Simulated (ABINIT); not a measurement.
CuAu$_{3}$: positron calculation (part 1 of 2)

System: CuAu$_{3}$ (Pm-3m, 4 atoms in the cell).
Method: Kohn-Sham DFT of a periodic cell, PBEsol, JTH PAW PBE v2.0, no spin polarisation (ABINIT 10.8.3).

The structure derives from an entry of the Crystallography Open Database.

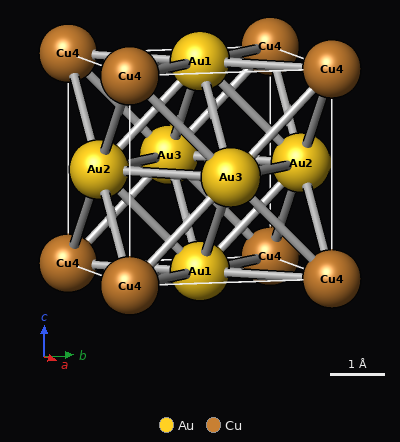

The input geometry (ball-and-stick view of the cell of the calculation, seen slightly off an axis; atoms are numbered from 1 in the order of the input). An atom can appear more than once, as a periodic image. Near neighbours in the periodic cell (some may lie outside the picture): Au has 8 Au at 2.81 Å and 4 Cu at 2.81 Å; Cu has 12 Au at 2.81 Å.

The input:
```
# Datasets
ndtset 2

# Pseudopotentials
pp_dirpath "./"
pseudos "Au.GGA_PBE-JTH.xml, Cu.GGA_PBE-JTH.xml"

# Structure
acell 3*1.0 Angstrom
rprim
     3.9800000000     0.0000000000     0.0000000000
     0.0000000000     3.9800000000     0.0000000000
     0.0000000000     0.0000000000     3.9800000000
ntypat 2
znucl 79 29
natom 4
typat 1 1 1 2
xred
            1/2            1/2            0.0
            1/2            0.0            1/2
            0.0            1/2            1/2
            0.0            0.0            0.0

# Plane-wave basis
ecut 22.0
pawecutdg 44.0

# Exchange and correlation
ixc -116133

# SCF cycle
nstep 80

# Output
iomode 3
prteig 0
prtebands 0
prtwf 0

# Dataset 1: electrons
kptopt1 1
ngkpt1 5 5 5
nshiftk1 1
shiftk1 0.0 0.0 0.0
nband1 32
occopt1 7
tsmear1 0.2 eV
tolvrs1 1.0e-10
prtden1 1

# Dataset 2: positron in the electrons' density
positron2 1
ixcpositron2 3
getden2 1
kptopt2 0
nkpt2 1
kpt2 0.0 0.0 0.0
nband2 1
occopt2 2
occ2 1.0
posocc2 1.0
toldfe2 1.0e-7
nline2 10
nnsclo2 2
optforces2 0
optstress2 0
prtden2 0
```

Machine: 1 thread of Arm Neoverse V1, 112 GiB of memory available, shared host.

Command:
```bash
abinit run.abi > log 2>&1
```

The program's output:
```
.Version 10.8.3 of ABINIT
 DATASET    1 : space group Pm -3 m (#221); Bravais cP (primitive cubic)
================================================================================
 Values of the parameters that define the memory need for DATASET  1.
     intxc =       0    ionmov =       0      iscf =      17    lmnmax =      18
     lnmax =       6     mgfft =      32  mpssoang =       3    mqgrid =    3001
     natom =       4  nloc_mem =       2    nspden =       1   nspinor =       1
    nsppol =       1      nsym =      48    n1xccc =       1    ntypat =       2
    occopt =       7   xclevel =       2
       mpw =        2104          nfft =       32768          nkpt =          10
 PAW method is used; the additional fine FFT grid is defined by:
   mgfftf=        48    nfftf =    110592
================================================================================
================================================================================

 DATASET    2 : space group Pm -3 m (#221); Bravais cP (primitive cubic)
================================================================================
 Values of the parameters that define the memory need for DATASET  2.
     intxc =       0    ionmov =       0      iscf =      17    lmnmax =      18
     lnmax =       6     mgfft =      32  mpssoang =       3    mqgrid =    3001
     natom =       4  nloc_mem =       2    nspden =       1   nspinor =       1
    nsppol =       1      nsym =      48    n1xccc =       1    ntypat =       2
    occopt =       2   xclevel =       2
       mpw =        1052          nfft =       32768          nkpt =           1
 PAW method is used; the additional fine FFT grid is defined by:
   mgfftf=        48    nfftf =    110592
================================================================================
================================================================================

--------------------------------------------------------------------------------
------------- Echo of variables that govern the present computation ------------
--------------------------------------------------------------------------------
 -outvars: echo values of preprocessed input variables --------
            acell      1.8897261259E+00  1.8897261259E+00  1.8897261259E+00 Bohr
              amu      1.96966540E+02  6.35460000E+01
             ecut      2.20000000E+01 Hartree
           getden1          0
           getden2          1
              ixc     -116133
      ixcpositron1          1
      ixcpositron2          3
           jdtset        1    2
           kptopt1          1
           kptopt2          0
         kptrlatt        5    0    0      0    5    0      0    0    5
          kptrlen1     3.76055499E+01
          kptrlen2     3.00000000E+01
            natom           4
            nband1         32
            nband2          1
           ndtset           2
            ngfft          32      32      32
          ngfftdg          48      48      48
             nkpt1         10
             nkpt2          1
            nline1          4
            nline2         10
           nnsclo1          0
           nnsclo2          2
            nstep          80
             nsym          48
           ntypat           2
           occopt1          7
           occopt2          2
        optforces1          2
        optforces2          0
        optstress1          1
        optstress2          0
        pawecutdg      4.40000000E+01 Hartree
         positron1          0
         positron2          1
           prtden1          1
           prtden2          0
        prtebands           0
           prteig           0
            prtwf           0
            rprim      3.9800000000E+00  0.0000000000E+00  0.0000000000E+00
                       0.0000000000E+00  3.9800000000E+00  0.0000000000E+00
                       0.0000000000E+00  0.0000000000E+00  3.9800000000E+00
           shiftk1     0.00000000E+00  0.00000000E+00  0.00000000E+00
           shiftk2     5.00000000E-01  5.00000000E-01  5.00000000E-01
          spgroup         221
           toldfe1     0.00000000E+00 Hartree
           toldfe2     1.00000000E-07 Hartree
           tolvrs1     1.00000000E-10
           tolvrs2     0.00000000E+00
           tsmear1     7.34986444E-03 Hartree
           tsmear2     1.00000000E-02 Hartree
            typat      1  1  1  2
           useylm           1
           xangst      1.9900000000E+00  1.9900000000E+00  0.0000000000E+00
                       1.9900000000E+00  0.0000000000E+00  1.9900000000E+00
                       0.0000000000E+00  1.9900000000E+00  1.9900000000E+00
                       0.0000000000E+00  0.0000000000E+00  0.0000000000E+00
            xcart      3.7605549906E+00  3.7605549906E+00  0.0000000000E+00
                       3.7605549906E+00  0.0000000000E+00  3.7605549906E+00
                       0.0000000000E+00  3.7605549906E+00  3.7605549906E+00
                       0.0000000000E+00  0.0000000000E+00  0.0000000000E+00
             xred      5.0000000000E-01  5.0000000000E-01  0.0000000000E+00
                       5.0000000000E-01  0.0000000000E+00  5.0000000000E-01
                       0.0000000000E+00  5.0000000000E-01  5.0000000000E-01
                       0.0000000000E+00  0.0000000000E+00  0.0000000000E+00
            znucl       79.00000   29.00000

================================================================================

 chkinp: Checking input parameters for consistency, jdtset=   1.

 chkinp: Checking input parameters for consistency, jdtset=   2.

================================================================================
== DATASET  1 ==================================================================

--- !DatasetInfo
iteration_state: {dtset: 1, }
dimensions: {natom: 4, nkpt: 10, mband: 32, nsppol: 1, nspinor: 1, nspden: 1, mpw: 2104, }
cutoff_energies: {ecut:  22.0, pawecutdg:  44.0, }
electrons: {nelect:   5.20000000E+01, charge:   0.00000000E+00, occopt:   7.00000000E+00, tsmear:   7.34986444E-03, }
meta: {optdriver: 0, ionmov: 0, optcell: 0, iscf: 17, paral_kgb: 0, }
...

 Real(R)+Recip(G) space primitive vectors, cartesian coordinates (Bohr,Bohr^-1):
 R(1)=  7.5211100  0.0000000  0.0000000  G(1)=  0.1329591  0.0000000  0.0000000
 R(2)=  0.0000000  7.5211100  0.0000000  G(2)=  0.0000000  0.1329591  0.0000000
 R(3)=  0.0000000  0.0000000  7.5211100  G(3)=  0.0000000  0.0000000  0.1329591
 Unit cell volume ucvol=  4.2544735E+02 bohr^3
 Angles (23,13,12)=  9.00000000E+01  9.00000000E+01  9.00000000E+01 degrees

 Coarse grid specifications (used for wave-functions):

 getcut: wavevector=  0.0000  0.0000  0.0000  ngfft=  32  32  32
         ecut(hartree)=     22.000   => boxcut(ratio)=   2.01508

 Fine grid specifications (used for densities):

 getcut: wavevector=  0.0000  0.0000  0.0000  ngfft=  48  48  48
         ecut(hartree)=     44.000   => boxcut(ratio)=   2.13731

--- Pseudopotential description ------------------------------------------------
- pspini: atom type   1  psp file is ./Au.GGA_PBE-JTH.xml
 Pseudopotential format is: paw10
 basis_size (lnmax)=  6 (lmn_size= 18), orbitals=   0   0   1   1   2   2
 Spheres core radius: rc_sph= 2.50869560
 Shapefunction is SIN type: shapef(r)=[sin(pi*r/rshp)/(pi*r/rshp)]**2
 Radius for shape functions =  2.26305713
 Compensation charge density is not taken into account in XC energy/potential

- pspini: atom type   2  psp file is ./Cu.GGA_PBE-JTH.xml
 Pseudopotential format is: paw10
 basis_size (lnmax)=  6 (lmn_size= 18), orbitals=   0   0   1   1   2   2
 Spheres core radius: rc_sph= 2.00090475
 Shapefunction is SIN type: shapef(r)=[sin(pi*r/rshp)/(pi*r/rshp)]**2
 Radius for shape functions =  1.80603571
 Compensation charge density is not taken into account in XC energy/potential

   7.42638014E+03                                ecore*ucvol(ha*bohr**3)
--------------------------------------------------------------------------------

================================================================================

--- !BeginCycle
iteration_state: {dtset: 1, }
solver: {iscf: 17, nstep: 80, nline: 4, wfoptalg: 10, }
tolerances: {tolvrs: 1.00E-10, }
...

     iter   Etot(hartree)      deltaE(h)  residm     nres2
 ETOT  1  -294.77030466278    -2.948E+02 2.588E+01 4.839E+01
 ETOT  2  -300.69191103853    -5.922E+00 4.499E-01 1.246E+02
 ETOT  3  -300.52714633614     1.648E-01 1.918E-01 5.284E+01
 ETOT  4  -300.44034131857     8.681E-02 6.406E-02 6.676E+00
 ETOT  5  -300.45226159108    -1.192E-02 3.439E-02 2.448E+00
 ETOT  6  -300.44823947143     4.022E-03 2.957E-02 2.586E+00
 ETOT  7  -300.44441956115     3.820E-03 6.348E-03 4.260E-02
 ETOT  8  -300.44944883271    -5.029E-03 5.774E-03 8.352E-02
 ETOT  9  -300.44968356926    -2.347E-04 6.239E-03 7.262E-02
 ETOT 10  -300.44959055709     9.301E-05 1.099E-02 3.791E-02
 ETOT 11  -300.44955627418     3.428E-05 7.839E-03 1.436E-02
 ETOT 12  -300.44953357240     2.270E-05 7.865E-03 1.245E-04
 ETOT 13  -300.44955271609    -1.914E-05 3.338E-03 3.272E-03
 ETOT 14  -300.44954846202     4.254E-06 2.353E-03 1.046E-03
 ETOT 15  -300.44954852395    -6.193E-08 8.544E-04 5.412E-04
 ETOT 16  -300.44954830733     2.166E-07 5.398E-04 5.220E-04
 ETOT 17  -300.44954725171     1.056E-06 4.661E-04 3.377E-05
 ETOT 18  -300.44954745269    -2.010E-07 3.693E-04 3.625E-05
 ETOT 19  -300.44954744783     4.858E-09 3.405E-04 3.202E-05
 ETOT 20  -300.44954741534     3.248E-08 2.869E-04 1.783E-05
 ETOT 21  -300.44954736590     4.944E-08 2.391E-04 2.173E-06
 ETOT 22  -300.44954737108    -5.170E-09 1.958E-04 8.532E-08
 ETOT 23  -300.44954737160    -5.259E-10 1.570E-04 5.591E-09
 ETOT 24  -300.44954737179    -1.863E-10 1.272E-04 3.159E-08
 ETOT 25  -300.44954737167     1.129E-10 1.008E-04 2.117E-09
 ETOT 26  -300.44954737167     4.206E-12 8.153E-05 2.849E-11

 At SCF step   26       nres2   =  2.85E-11 < tolvrs=  1.00E-10 =>converged.

 Cartesian components of stress tensor (hartree/bohr^3)
  sigma(1 1)=  6.33946470E-06  sigma(3 2)=  0.00000000E+00
  sigma(2 2)=  6.33946470E-06  sigma(3 1)=  0.00000000E+00
  sigma(3 3)=  6.33946470E-06  sigma(2 1)=  0.00000000E+00

--- !ResultsGS
iteration_state: {dtset: 1, }
comment   : Summary of ground state results
lattice_vectors:
- [  7.5211100,   0.0000000,   0.0000000, ]
- [  0.0000000,   7.5211100,   0.0000000, ]
- [  0.0000000,   0.0000000,   7.5211100, ]
lattice_lengths: [   7.52111,    7.52111,    7.52111, ]
lattice_angles: [ 90.000,  90.000,  90.000, ] # degrees, (23, 13, 12)
lattice_volume:   4.2544735E+02
convergence: {deltae:  4.206E-12, res2:  2.849E-11, residm:  8.153E-05, diffor: null, }
etotal    :  -3.00449547E+02
entropy   :   0.00000000E+00
fermie    :   2.75903207E-01
cartesian_stress_tensor: # hartree/bohr^3
- [  6.33946470E-06,   0.00000000E+00,   0.00000000E+00, ]
- [  0.00000000E+00,   6.33946470E-06,   0.00000000E+00, ]
- [  0.00000000E+00,   0.00000000E+00,   6.33946470E-06, ]
pressure_GPa:  -1.8651E-01
xred      :
- [  5.0000E-01,   5.0000E-01,   0.0000E+00, Au]
- [  5.0000E-01,   0.0000E+00,   5.0000E-01, Au]
- [  0.0000E+00,   5.0000E-01,   5.0000E-01, Au]
- [  0.0000E+00,   0.0000E+00,   0.0000E+00, Cu]
cartesian_forces: # hartree/bohr
- [ -0.00000000E+00,  -0.00000000E+00,  -0.00000000E+00, ]
- [ -0.00000000E+00,  -0.00000000E+00,  -0.00000000E+00, ]
- [ -0.00000000E+00,  -0.00000000E+00,  -0.00000000E+00, ]
- [ -0.00000000E+00,  -0.00000000E+00,  -0.00000000E+00, ]
force_length_stats: {min:   0.00000000E+00, max:   0.00000000E+00, mean:   0.00000000E+00, }
...

 Integrated electronic density in atomic spheres:
 ------------------------------------------------
 Atom  Sphere_radius  Integrated_density
    1        2.50870          9.51535639
    2        2.50870          9.51535639
    3        2.50870          9.51535639
    4        2.00090         17.30973469

================================================================================

 ----iterations are completed or convergence reached----

 Mean square residual over all n,k,spin=   31.448E-08; max=  81.526E-06
 reduced coordinates (array xred) for    4 atoms
       0.500000000000      0.500000000000      0.000000000000
       0.500000000000      0.000000000000      0.500000000000
       0.000000000000      0.500000000000      0.500000000000
       0.000000000000      0.000000000000      0.000000000000
 rms dE/dt=  0.0000E+00; max dE/dt=  0.0000E+00; dE/dt below (all hartree)
    1       0.000000000000      0.000000000000      0.000000000000
    2       0.000000000000      0.000000000000      0.000000000000
    3       0.000000000000      0.000000000000      0.000000000000
    4       0.000000000000      0.000000000000      0.000000000000

 cartesian coordinates (angstrom) at end:
    1      1.99000000000000     1.99000000000000     0.00000000000000
    2      1.99000000000000     0.00000000000000     1.99000000000000
    3      0.00000000000000     1.99000000000000     1.99000000000000
    4      0.00000000000000     0.00000000000000     0.00000000000000
```

Time and hardware: the ABINIT run behind this (4 atoms in its input) took 57 s (wall time) on one thread of Arm Neoverse V1. The machine was shared with other jobs, which can slow a run.
